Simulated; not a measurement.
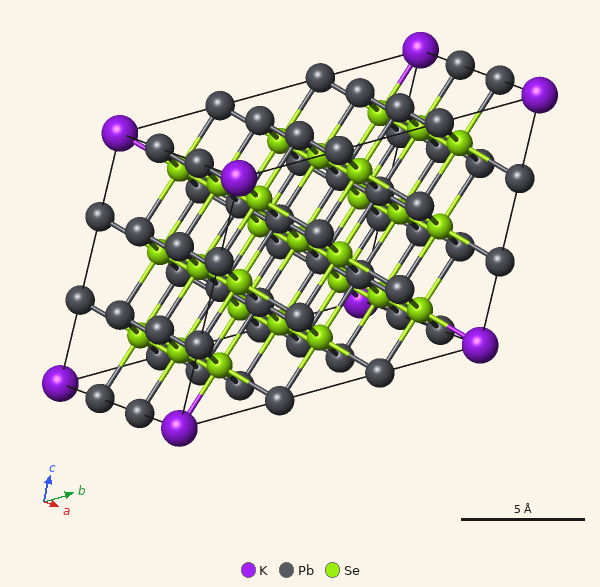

The structure (ball-and-stick view of the cell of the calculation, seen slightly off an axis). An atom can appear more than once, as a periodic image. Near neighbours in the periodic cell (some may lie outside the picture): K has 6 Se at 3.06 Å; Pb has 6 Se at 3.06 Å; Se has 6 Pb at 3.06 Å; Se has 1 K at 3.06 Å and 5 Pb at 3.06 Å.

**Run report: KPb$_{26}$Se$_{27}$ (charge −1), field-gradient calculation (part 1 of 3)**

The run: field-gradient calculation of KPb$_{26}$Se$_{27}$ (defect cell, 54 atoms in the cell, total charge −1). Method and program: DFT, revPBE, plane waves, PAW, no spin polarisation.

The structure derives from an entry of the Crystallography Open Database.

**Input file**
```yaml
crystal:
  lattice:
    - [0.0, 9.18195, 9.18195]
    - [9.18195, 0.0, 9.18195]
    - [9.18195, 9.18195, 0.0]
  atoms:
    - { symbol: K, position: [0.0, 0.0, 0.0] }
    - { symbol: Pb, position: [0.0, 0.0, 0.3333333333] }
    - { symbol: Pb, position: [0.0, 0.0, 0.6666666667] }
    - { symbol: Pb, position: [0.0, 0.3333333333, 0.0] }
    - { symbol: Pb, position: [0.0, 0.3333333333, 0.3333333333] }
    - { symbol: Pb, position: [0.0, 0.3333333333, 0.6666666667] }
    - { symbol: Pb, position: [0.0, 0.6666666667, 0.0] }
    - { symbol: Pb, position: [0.0, 0.6666666667, 0.3333333333] }
    - { symbol: Pb, position: [0.0, 0.6666666667, 0.6666666667] }
    - { symbol: Pb, position: [0.3333333333, 0.0, 0.0] }
    - { symbol: Pb, position: [0.3333333333, 0.0, 0.3333333333] }
    - { symbol: Pb, position: [0.3333333333, 0.0, 0.6666666667] }
    - { symbol: Pb, position: [0.3333333333, 0.3333333333, 0.0] }
    - { symbol: Pb, position: [0.3333333333, 0.3333333333, 0.3333333333] }
    - { symbol: Pb, position: [0.3333333333, 0.3333333333, 0.6666666667] }
    - { symbol: Pb, position: [0.3333333333, 0.6666666667, 0.0] }
    - { symbol: Pb, position: [0.3333333333, 0.6666666667, 0.3333333333] }
    - { symbol: Pb, position: [0.3333333333, 0.6666666667, 0.6666666667] }
    - { symbol: Pb, position: [0.6666666667, 0.0, 0.0] }
    - { symbol: Pb, position: [0.6666666667, 0.0, 0.3333333333] }
    - { symbol: Pb, position: [0.6666666667, 0.0, 0.6666666667] }
    - { symbol: Pb, position: [0.6666666667, 0.3333333333, 0.0] }
    - { symbol: Pb, position: [0.6666666667, 0.3333333333, 0.3333333333] }
    - { symbol: Pb, position: [0.6666666667, 0.3333333333, 0.6666666667] }
    - { symbol: Pb, position: [0.6666666667, 0.6666666667, 0.0] }
    - { symbol: Pb, position: [0.6666666667, 0.6666666667, 0.3333333333] }
    - { symbol: Pb, position: [0.6666666667, 0.6666666667, 0.6666666667] }
    - { symbol: Se, position: [0.1666666667, 0.1666666667, 0.1666666667] }
    - { symbol: Se, position: [0.1666666667, 0.1666666667, 0.5] }
    - { symbol: Se, position: [0.1666666667, 0.1666666667, 0.8333333333] }
    - { symbol: Se, position: [0.1666666667, 0.5, 0.1666666667] }
    - { symbol: Se, position: [0.1666666667, 0.5, 0.5] }
    - { symbol: Se, position: [0.1666666667, 0.5, 0.8333333333] }
    - { symbol: Se, position: [0.1666666667, 0.8333333333, 0.1666666667] }
    - { symbol: Se, position: [0.1666666667, 0.8333333333, 0.5] }
    - { symbol: Se, position: [0.1666666667, 0.8333333333, 0.8333333333] }
    - { symbol: Se, position: [0.5, 0.1666666667, 0.1666666667] }
    - { symbol: Se, position: [0.5, 0.1666666667, 0.5] }
    - { symbol: Se, position: [0.5, 0.1666666667, 0.8333333333] }
    - { symbol: Se, position: [0.5, 0.5, 0.1666666667] }
    - { symbol: Se, position: [0.5, 0.5, 0.5] }
    - { symbol: Se, position: [0.5, 0.5, 0.8333333333] }
    - { symbol: Se, position: [0.5, 0.8333333333, 0.1666666667] }
    - { symbol: Se, position: [0.5, 0.8333333333, 0.5] }
    - { symbol: Se, position: [0.5, 0.8333333333, 0.8333333333] }
    - { symbol: Se, position: [0.8333333333, 0.1666666667, 0.1666666667] }
    - { symbol: Se, position: [0.8333333333, 0.1666666667, 0.5] }
    - { symbol: Se, position: [0.8333333333, 0.1666666667, 0.8333333333] }
    - { symbol: Se, position: [0.8333333333, 0.5, 0.1666666667] }
    - { symbol: Se, position: [0.8333333333, 0.5, 0.5] }
    - { symbol: Se, position: [0.8333333333, 0.5, 0.8333333333] }
    - { symbol: Se, position: [0.8333333333, 0.8333333333, 0.1666666667] }
    - { symbol: Se, position: [0.8333333333, 0.8333333333, 0.5] }
    - { symbol: Se, position: [0.8333333333, 0.8333333333, 0.8333333333] }
total_charge: -1
kpoints:
  mp_grid: { grid: [3, 3, 3] }
scf:
  occupations: { method: fermi_dirac, width: 0.01 }
  n_extra_bands: 4
hamiltonian:
  xc: revpbe
  pseudopotentials: { kind: paw }
output:
  forces: true
  stress: true
  populations: true
  efg: { quadrupole_moments_barn: { K: 0.0603 }, contact_densities: true }
  write_density: true
  write_potential: true
  elf: true
  volumetric_format: npy
```

Run on 4 threads of Intel Xeon @ 2.50GHz (Skylake/Cascade Lake), 16 GiB of memory available, shared host.

Command:
```bash
dft run input.yaml --threads 4 --pin off --max-ram 10240MiB --backend cpu --events-out ev --progress --plain --runs-dir out
```

**Output**
```
scf.n_extra_bands = 4 over 403 filled bands (N_el = 806.0): the run solves 407 bands
Pb: output.efg is read without spin–orbit coupling, which moves field gradients at and beside such atoms by some per cent and up to a factor of two; PAW files take it under magnetization.noncollinear and magnetization.spin_orbit
Engine: dft, x86_64-unknown-linux-gnu
Pseudopotentials: kind: paw
Pseudopotential: K, paw, valence charge 9, recommended cutoff 420 eV (normal), K.paw
Pseudopotential: Pb, paw, valence charge 14, recommended cutoff 420 eV (normal), Pb.paw
Pseudopotential: Se, paw, valence charge 16, recommended cutoff 420 eV (normal), Se.paw
Functional definition: revPBE
  parameter kappa = 1.245
  parameter beta = 0.06672455060314922
  exchange = pbe_x(kappa = kappa, mu = beta*pi^2/3)
  correlation = pbe_c(beta = beta)
Crystal: 54 atoms, lattice volume = 1548.227 Å³
Basis set: ecut = 420 eV, 30395 PW (Γ), exchange–correlation on 180×180×180 points (8 copies of the dense FFT grid, shifted against one another)
Bands: 407, of which v1, the nominal top of the filled ones, is band 403 counted from 1 (402 counted from 0)
Symmetry: 48 space group operations
Space group: Fm-3m (ITA 225), of the structure as read, at distance tolerance 1.2e-4 Å
k-points: 4 of 27
Non-local potential: K, projectors of the file, l = 0: 3, l = 1: 2, l = 2: 2
Non-local potential: Pb, projectors of the file, l = 0: 2, l = 1: 2, l = 2: 2, l = 3: 2
Non-local potential: Se, projectors of the file, l = 0: 2, l = 1: 2, l = 2: 3, l = 3: 1
PAW form: soft (Blöchl's): semilocal exchange-correlation on the pseudo side does not see the compensation charge
PAW frozen core: K, regenerated for the run's functional, and the local potential with it (the file was generated under x = pbe(κ = 0.804, μ = 0.2195149727645171), c = pbe(β = 0.06672455060314922))
PAW frozen core: Pb, regenerated for the run's functional, and the local potential with it (the file was generated under x = pbe(κ = 0.804, μ = 0.2195149727645171), c = pbe(β = 0.06672455060314922))
PAW frozen core: Se, regenerated for the run's functional, and the local potential with it (the file was generated under x = pbe(κ = 0.804, μ = 0.2195149727645171), c = pbe(β = 0.06672455060314922))
PAW one-centre angular grid: K, 110 points (default); XC on 64 Gauss nodes
PAW one-centre angular grid: Pb, 590 points (default); XC on 64 Gauss nodes
PAW one-centre angular grid: Se, 590 points (default); XC on 64 Gauss nodes
Initial density: superposition of atomic densities (neutral atoms scaled as one to the charged cell's electrons: chi_scale 0, normalization atom), corrected by the library's trained network
Initial wavefunctions: pseudopotential atomic-orbital guess
Functional: x = revpbe(κ = 1.245, μ = 0.2195149727645171), c = pbe(β = 0.06672455060314922)
SCF iter   1: F=—  HF=-459192.783834 eV  |F-HF|=—  |Δ(HF+E_count)|=         —  Δρ=2.76e-3  dr2=9.32e-2  ethr=1.77e-3  ⟨swp⟩=5.5  Hψ=7044  notcnv=0
preconditioner: auto → Resta (q_TF=auto, 2.447 Å⁻¹)  ε∞=4.2  [insulator: Δε(μ)=0.745 eV  Ē_g=12.233 eV  σ=0.010 eV  W_gap=1.00  n_scr=386 (ndim 8)  ℏωp=21.8 eV  f_vac=0.022  D(μ)=0.00/eV (n_scr^D=0)  ε∞_Penn≈4.2]
SCF iter   2: F=—  HF=-459192.752340 eV  |F-HF|=—  |Δ(HF+E_count)|=   3.15e-2  Δρ=1.68e-3  dr2=3.05e-2  ethr=1.16e-5  ⟨swp⟩=2.0  Hψ=2337  notcnv=0
SCF iter   3: F=—  HF=-459192.738432 eV  |F-HF|=—  |Δ(HF+E_count)|=   1.39e-2  Δρ=1.58e-4  dr2=4.95e-4  ethr=3.78e-6  ⟨swp⟩=2.0  Hψ=3096  notcnv=0
SCF iter   4: F=—  HF=-459192.738319 eV  |F-HF|=—  |Δ(HF+E_count)|=   1.13e-4  Δρ=8.80e-5  dr2=1.10e-4  ethr=6.14e-8  ⟨swp⟩=2.0  Hψ=3240  notcnv=0
SCF iter   5: F=—  HF=-459192.738261 eV  |F-HF|=—  |Δ(HF+E_count)|=   5.71e-5  Δρ=3.65e-5  dr2=1.66e-5  ethr=1.36e-8  ⟨swp⟩=2.0  Hψ=3240  notcnv=0
SCF iter   6: F=—  HF=-459192.739053 eV  |F-HF|=—  |Δ(HF+E_count)|=   7.92e-4  Δρ=9.59e-6  dr2=2.01e-6  ethr=2.06e-9  ⟨swp⟩=2.0  Hψ=2176  notcnv=0
SCF iter   7: F=—  HF=-459192.739057 eV  |F-HF|=—  |Δ(HF+E_count)|=   4.24e-6  Δρ=4.05e-6  dr2=9.21e-7  ethr=2.50e-10  ⟨swp⟩=2.0  Hψ=3240  notcnv=0
SCF iter   8: F=-459192.739057 eV  HF=-459192.739057 eV  |F-HF|=4.92e-8  |Δ(HF+E_count)|=   2.36e-7  Δρ=1.59e-6  dr2=7.44e-8  ethr=1.24e-11  ⟨swp⟩=6.2  Hψ=11463  notcnv=0
SCF 1 converged in 8 iterations: F = -459192.739057 eV  dr2 = 7.44e-8
  greatest PAW one-centre occupation: 1.000 electrons in one spin orbital (limit 2), on the Se atom at site 43 (counted from 0), in its partial waves of l = 2
```

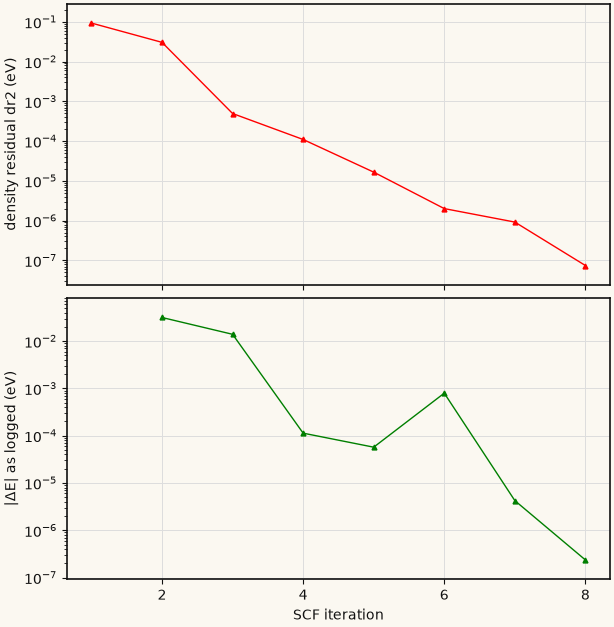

Convergence of the self-consistent field: density residual dr2 and size of the energy change against the SCF iteration. The residual falls at every step.

```
SCF converged after 8 iterations
Free energy (F): -459192.739057 eV
Harris-Foulkes:  -459192.739057 eV  (|F-HF|=4.92e-8)
Internal energy: -459192.739057 eV  (E = F + TS)
E sigma→0 (E₀):  -459192.739057 eV
Fermi energy:    9.201406 eV
--- Per-component energies (eV) ---
  E_band       = -11478.775580
  E_kinetic    = 10951.084265
  E_local      = -95009.425395  (includes V_loc(G=0)·N_el)
  E_nonlocal   = -7015.084991
  E_hartree    = 44280.194897
  E_xc         = -8734.953425
  E_vxc        = -6293.560801  (∫ρ·V_xc dr)
  E_paw        = -323259.630324  (= ΣΔE_a)
  E_vpaw       = -2672.133611  (= ΣTr[D̂ρ^β])
  E_aug_tail   = -0.013590  (compensation charges beyond the density's cutoff)
  E_ewald      = -80400.982583
  E_core_change = -3.927910  (= ΣΔE_core)
  E_smearing   = -0.000000  (= −TS)
  E_closure    = 0.000000  (closes the sum)
  E_deformation_potential = -14.234875  (in the stress; not in F)
  Σ components = -459192.739057   (vs F -459192.739057, Δ=0.00e0)
--- Forces (eV/Å), atoms counted from 1 ---
  atom   1  K      0.00000000    -0.00000000     0.00000000
  atom   2  Pb    -0.12006430    -0.12006430     0.00000000
  atom   3  Pb     0.12006430     0.12006430    -0.00000000
  atom   4  Pb    -0.12006430    -0.00000000    -0.12006430
  atom   5  Pb     0.02014170    -0.02014170    -0.02014170
  atom   6  Pb    -0.00000000     0.12006430    -0.12006430
  atom   7  Pb     0.12006430     0.00000000     0.12006430
  atom   8  Pb     0.00000000    -0.12006430     0.12006430
  atom   9  Pb    -0.02014170     0.02014170     0.02014170
  atom  10  Pb     0.00000000    -0.12006430    -0.12006430
  atom  11  Pb    -0.02014170     0.02014170    -0.02014170
  atom  12  Pb     0.12006430    -0.00000000    -0.12006430
  atom  13  Pb    -0.02014170    -0.02014170     0.02014170
  atom  14  Pb     0.02014170     0.02014170     0.02014170
  atom  15  Pb     0.00000000    -0.00000000    -0.11480271
  atom  16  Pb     0.12006430    -0.12006430     0.00000000
  atom  17  Pb    -0.00000000    -0.11480271     0.00000000
  atom  18  Pb     0.11480271     0.00000000    -0.00000000
  atom  19  Pb    -0.00000000     0.12006430     0.12006430
  atom  20  Pb    -0.12006430    -0.00000000     0.12006430
  atom  21  Pb     0.02014170    -0.02014170     0.02014170
  atom  22  Pb    -0.12006430     0.12006430    -0.00000000
  atom  23  Pb    -0.11480271    -0.00000000     0.00000000
  atom  24  Pb    -0.00000000     0.11480271    -0.00000000
  atom  25  Pb     0.02014170     0.02014170    -0.02014170
  atom  26  Pb     0.00000000    -0.00000000     0.11480271
  atom  27  Pb    -0.02014170    -0.02014170    -0.02014170
  atom  28  Se     0.02436065     0.02436065     0.02436065
  atom  29  Se    -0.02436065    -0.02436065     0.02436065
  atom  30  Se    -0.00000000     0.00000000     0.43760881
  atom  31  Se    -0.02436065     0.02436065    -0.02436065
  atom  32  Se     0.00000000    -0.01440696    -0.01440696
  atom  33  Se     0.01440696    -0.00000000    -0.01440696
  atom  34  Se    -0.00000000     0.43760881    -0.00000000
  atom  35  Se     0.01440696    -0.01440696    -0.00000000
  atom  36  Se    -0.43760881    -0.00000000     0.00000000
  atom  37  Se     0.02436065    -0.02436065    -0.02436065
  atom  38  Se    -0.01440696    -0.00000000    -0.01440696
  atom  39  Se    -0.00000000     0.01440696    -0.01440696
  atom  40  Se    -0.01440696    -0.01440696    -0.00000000
  atom  41  Se    -0.00000000    -0.00000000    -0.00000000
  atom  42  Se     0.01440696     0.01440696     0.00000000
  atom  43  Se     0.00000000    -0.01440696     0.01440696
  atom  44  Se     0.01440696     0.00000000     0.01440696
  atom  45  Se    -0.02436065     0.02436065     0.02436065
  atom  46  Se     0.43760881     0.00000000    -0.00000000
  atom  47  Se    -0.01440696     0.01440696     0.00000000
  atom  48  Se     0.00000000    -0.43760881    -0.00000000
  atom  49  Se    -0.01440696    -0.00000000     0.01440696
  atom  50  Se    -0.00000000     0.01440696     0.01440696
  atom  51  Se     0.02436065    -0.02436065     0.02436065
  atom  52  Se     0.00000000     0.00000000    -0.43760881
  atom  53  Se     0.02436065     0.02436065    -0.02436065
  atom  54  Se    -0.02436065    -0.02436065    -0.02436065
  max |Σ_I F_I| component: 3.43e-16 eV/Å
--- Stress (GPa, compression-positive) ---
        3.757991       0.000000       0.000000
        0.000000       3.757991      -0.000000
        0.000000      -0.000000       3.757991
  P = ⅓ Tr σ = 3.7580 GPa (37.580 kbar)
```

Run time: the run behind this (54 atoms in its input) needed 89 s of wall time on 4 threads of Intel Xeon Platinum 8259CL (Skylake/Cascade Lake). The machine was shared with other jobs. The program was a development build.
